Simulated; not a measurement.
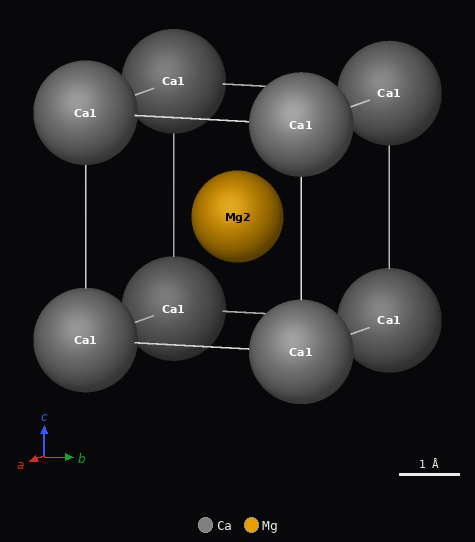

**Figure 1.** The input geometry (spheres-only view of the cell of the calculation, seen slightly off an axis; atoms are numbered from 1 in the order of the input).

## CaMg: single-point calculation

- system: CaMg (Cmmm, 2 atoms in the cell)
- method: DFT LDA, scalar-relativistic, plane waves, PAW, no spin polarisation

The structure derives from a Materials Project entry. Figures and captions count atoms from 1; the log counts them from 0 in places.

### Input
```yaml
crystal:
  lattice:
    - [3.8582716477, -0.077165433, 0.0]
    - [-0.077165433, 3.8582716477, 0.0]
    - [0.0, 0.0, 3.8582716477]
  atoms:
    - { symbol: Ca, position: [0.0, 0.0, 0.0] }
    - { symbol: Mg, position: [0.5, 0.5, 0.5] }
basis:
  ecutwfc: 520.0
kpoints:
  mp_grid: { grid: [12, 12, 12] }
hamiltonian:
  xc: lda
scf:
  occupations: { method: gaussian, width: 0.15 }
output:
  forces: true
  stress: true
  eigenvalues: true
  write_density: true
  write_potential: true
  elf: true
  volumetric_format: npy
```

Run as:
```bash
dft run input.yaml --threads 1 --pin off --max-ram 2048MiB --backend cpu --events-out ev --progress --plain --runs-dir out
```

### What the program printed
```
Engine: dft, x86_64-unknown-linux-gnu
Pseudopotentials: kind: paw
Pseudopotential: Ca, paw, valence charge 10, recommended cutoff 420 eV (normal), Ca.paw
Pseudopotential: Mg, paw, valence charge 10, recommended cutoff 420 eV (normal), Mg.paw
Functional definition: SPW92
  exchange = slater_x
  correlation = pw_c
Crystal: 2 atoms, lattice volume = 57.412 Å³
Basis set: ecut = 520 eV, 1541 PW (Γ)
Bands: 14, of which v1, the nominal top of the filled ones, is band 10 counted from 1 (9 counted from 0)
Symmetry: 8 space group operations
Space group: Cmmm (ITA 65), of the structure as read, at distance tolerance 3.9e-5 Å
k-points: 301 of 1728
Non-local potential: Ca, projectors of the file, l = 0: 3, l = 1: 2, l = 2: 2
Non-local potential: Mg, projectors of the file, l = 0: 3, l = 1: 2, l = 2: 1
PAW form: soft (Blöchl's): semilocal exchange-correlation on the pseudo side does not see the compensation charge
PAW frozen core: Ca, regenerated for the run's functional, and the local potential with it (the file was generated under x = pbe(κ = 0.804, μ = 0.2195149727645171), c = pbe(β = 0.06672455060314922))
PAW frozen core: Mg, regenerated for the run's functional, and the local potential with it (the file was generated under x = pbe(κ = 0.804, μ = 0.2195149727645171), c = pbe(β = 0.06672455060314922))
PAW one-centre angular grid: Ca, 110 points (default); XC on 64 Gauss nodes
PAW one-centre angular grid: Mg, 110 points (default); XC on 64 Gauss nodes
Initial density: superposition of atomic densities (neutral atoms: chi_scale 0, normalization atom), corrected by the library's trained network
Initial wavefunctions: pseudopotential atomic-orbital guess
Functional: x = slater, c = lda
SCF iter   1: F=—  HF=-3674.420716 eV  |F-HF|=—  |Δ(HF+E_count)|=         —  Δρ=4.82e-3  dr2=5.32e-3  ethr=1.77e-3  ⟨swp⟩=5.8  Hψ=25579  notcnv=0
preconditioner: auto → none  [metal: Δε(μ)=0.004 eV  Ē_g=3.994 eV  σ=0.150 eV  W_gap=0.02  n_scr=8 (ndim 8)  ℏωp=9.8 eV  f_vac=0.000  D(μ)=1.72/eV (n_scr^D=16)  sad-step TF]
SCF iter   2: F=—  HF=-3674.417104 eV  |F-HF|=—  |Δ(HF+E_count)|=   3.61e-3  Δρ=2.26e-3  dr2=1.40e-3  ethr=2.66e-5  ⟨swp⟩=2.0  Hψ=8206  notcnv=0
SCF iter   3: F=—  HF=-3674.416784 eV  |F-HF|=—  |Δ(HF+E_count)|=   3.21e-4  Δρ=3.53e-4  dr2=3.57e-5  ethr=6.99e-6  ⟨swp⟩=2.0  Hψ=7252  notcnv=0
SCF iter   4: F=—  HF=-3674.416798 eV  |F-HF|=—  |Δ(HF+E_count)|=   1.44e-5  Δρ=9.13e-5  dr2=4.38e-6  ethr=1.79e-7  ⟨swp⟩=2.0  Hψ=5710  notcnv=0
iter 5 did not close the SCF: its close was put off for the readings that it lacked (scf_convergence_deferred on its scf_iter line)
SCF iter   5: F=-3674.416797 eV  HF=-3674.416797 eV  |F-HF|=4.28e-8  |Δ(HF+E_count)|=   8.92e-7  Δρ=1.33e-5  dr2=8.99e-8  ethr=2.19e-8  ⟨swp⟩=2.0  Hψ=6109  notcnv=0
SCF iter   6: F=-3674.416797 eV  HF=-3674.416797 eV  |F-HF|=1.46e-10  |Δ(HF+E_count)|=   1.04e-8  Δρ=1.45e-6  dr2=4.98e-10  ethr=4.50e-10  ⟨swp⟩=6.3  Hψ=25613  notcnv=0
SCF 1 converged in 6 iterations: F = -3674.416797 eV  dr2 = 4.98e-10
  greatest PAW one-centre occupation: 1.000 electrons in one spin orbital (limit 2), on the Mg atom at site 1 (counted from 0), in its partial waves of l = 1
SCF converged after 6 iterations
Free energy (F): -3674.416797 eV
Harris-Foulkes:  -3674.416797 eV  (|F-HF|=1.46e-10)
Internal energy: -3674.397331 eV  (E = F + TS)
E sigma→0 (E₀):  -3674.407064 eV
Entropy (-TS):   -0.019466 eV (-9.733 meV/atom)
Fermi energy:    5.723264 eV
--- Per-component energies (eV) ---
  E_band       = -512.998249
  E_kinetic    = 352.262811
  E_local      = -2436.659792  (includes V_loc(G=0)·N_el)
  E_nonlocal   = 164.137355
  E_hartree    = 853.976055
  E_xc         = -162.688003
  E_vxc        = -205.706789  (∫ρ·V_xc dr)
  E_paw        = -1087.683827  (= ΣΔE_a)
  E_vpaw       = -94.983873  (= ΣTr[D̂ρ^β])
  E_aug_tail   = -0.000004  (compensation charges beyond the density's cutoff)
  E_ewald      = -1358.175571
  E_core_change = 0.433645  (= ΣΔE_core)
  E_smearing   = -0.019466  (= −TS)
  E_closure    = 0.000000  (closes the sum)
  Σ components = -3674.416797   (vs F -3674.416797, Δ=0.00e0)
--- Forces (eV/Å), atoms counted from 1 ---
  atom   1  Ca    -0.00000000    -0.00000000     0.00000000
  atom   2  Mg     0.00000000     0.00000000     0.00000000
  max |Σ_I F_I| component: 3.77e-29 eV/Å
--- Stress (GPa, compression-positive) ---
        0.023144       1.138596       0.000000
        1.138596       0.023144       0.000000
        0.000000       0.000000       0.116415
  P = ⅓ Tr σ = 0.0542 GPa (0.542 kbar)
--- Band table (eV; the first three rows and the last of 301) ---
  k-point 0: bands = ["-69.3134", "-36.7464", "-36.7402", "-36.7349", "-35.2156", "-16.4480", "-16.4419", "-16.4349", "0.3930", "6.6530", "6.6639", "9.5874", "9.6290", "9.7068"]
  k-point 1: bands = ["-69.3134", "-36.7464", "-36.7403", "-36.7349", "-35.2151", "-16.4486", "-16.4474", "-16.4343", "0.4707", "6.5507", "6.7053", "9.2360", "9.3856", "9.6415"]
  k-point 2: bands = ["-69.3134", "-36.7464", "-36.7407", "-36.7348", "-35.2139", "-16.4669", "-16.4458", "-16.4328", "0.7012", "6.1835", "6.8242", "8.7998", "8.9786", "9.5791"]
  k-point 300: bands = ["-69.3133", "-36.7477", "-36.7416", "-36.7363", "-35.1972", "-16.5175", "-16.5158", "-16.5126", "5.2687", "5.3357", "5.4107", "7.2990", "8.4967", "8.7185"]
```

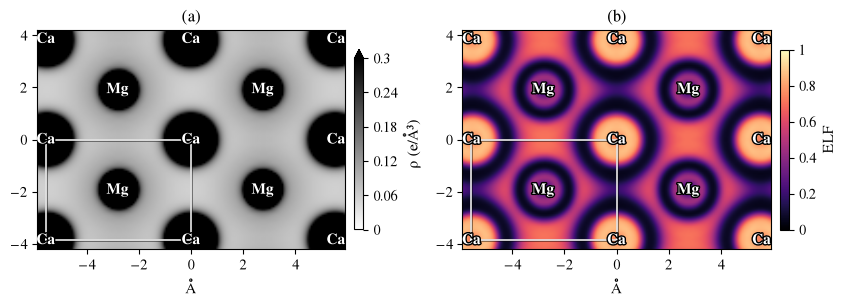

**Figure 2.** (a) valence pseudo-density; (b) electron localisation function on the (100) plane of the conventional cell. Atoms in the plane: Ca and Mg. Ca–Mg (3.39 Å): the density is about 0.08 e/Å³ at the midpoint; the ELF is about 0.30 at the midpoint; no localised pair between them. Away from the nuclei the density in this plane falls to 0.06 e/Å³ at its lowest. The strong features right at Ca lie inside the PAW spheres (semicore, d or f shells) and say nothing about bonding. Core electrons are frozen (PAW), so the fields are smoothed inside the atomic spheres.

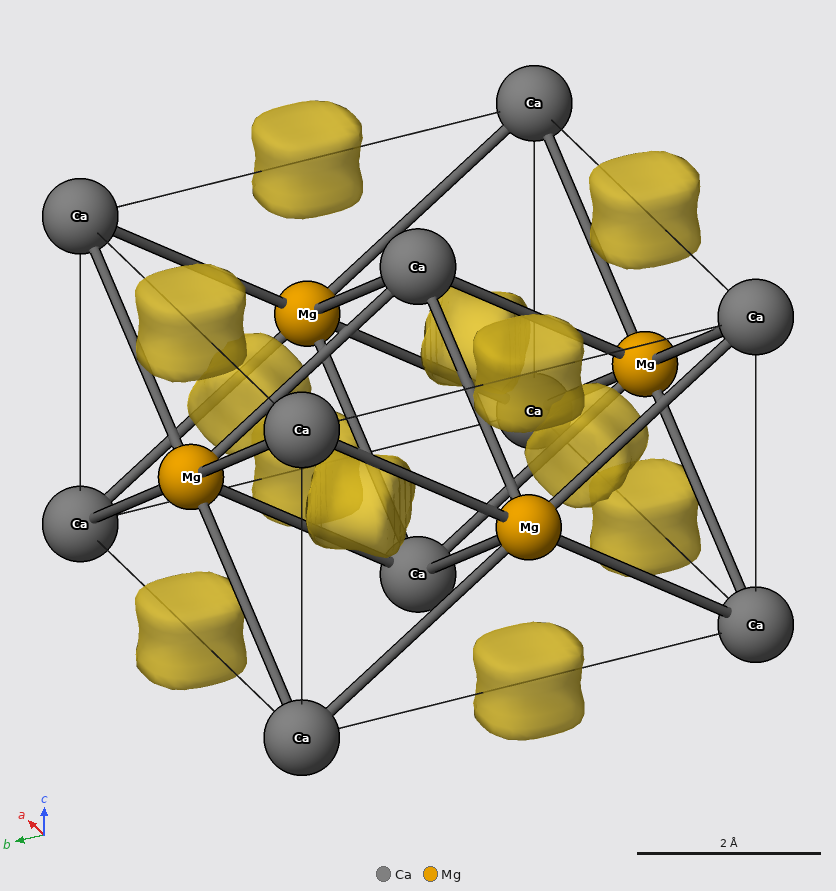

**Figure 3.** Isosurface of the ELF at 0.65 (yellow), seen at an oblique angle. Core shells and regions of very low density are left out. Sticks mark near contacts. The outline is the cell set on symmetry axes. Values along the shortest contacts: Ca–Mg (3.30 Å): the ELF is about 0.30 at the midpoint (no localised pair between them). Ca–Mg (3.39 Å): the ELF is about 0.30 at the midpoint; no localised pair between them.

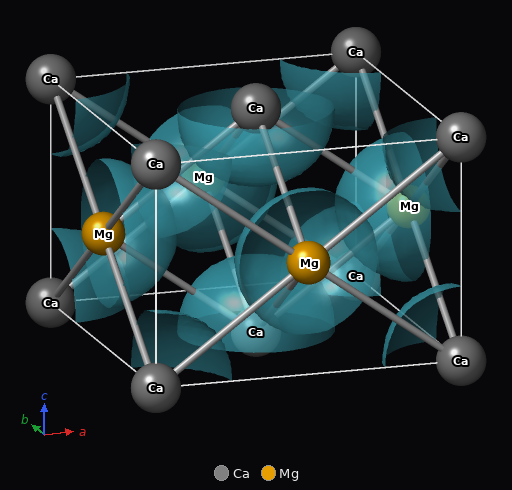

**Figure 4.** Isosurface of the valence electron density at 0.1 e/Å³ (cyan), seen at an oblique angle. Sticks mark near contacts. The outline is the cell set on symmetry axes. At this value the density breaks into separate islands; it holds about 85 % of the electrons treated as valence (semicore included). It is pinched off along the Ca–Mg (3.30 Å) and Ca–Mg (3.39 Å) contacts. On the grid the lowest density along these lines, outside the cores, is 0.08 e/Å³ (Ca–Mg, 3.30 Å) and 0.08 e/Å³ (Ca–Mg, 3.39 Å).

### Results in brief

- outcome: converged
- space group (tolerance 0.01 Å): Cmmm (65)
- electrons treated: 20
- free energy: −3674.4168 eV
- Fermi energy: 5.723 eV
- gap on the k-point mesh: none (metallic)
- pressure: 0.05 GPa
- largest force (length of the vector): under 0.001 eV/Å
- hardware: 1 thread of Intel Xeon (Sapphire Rapids), 32 GiB of memory available, shared host
- wall time: 11 s
- peak memory: 0.57 GiB
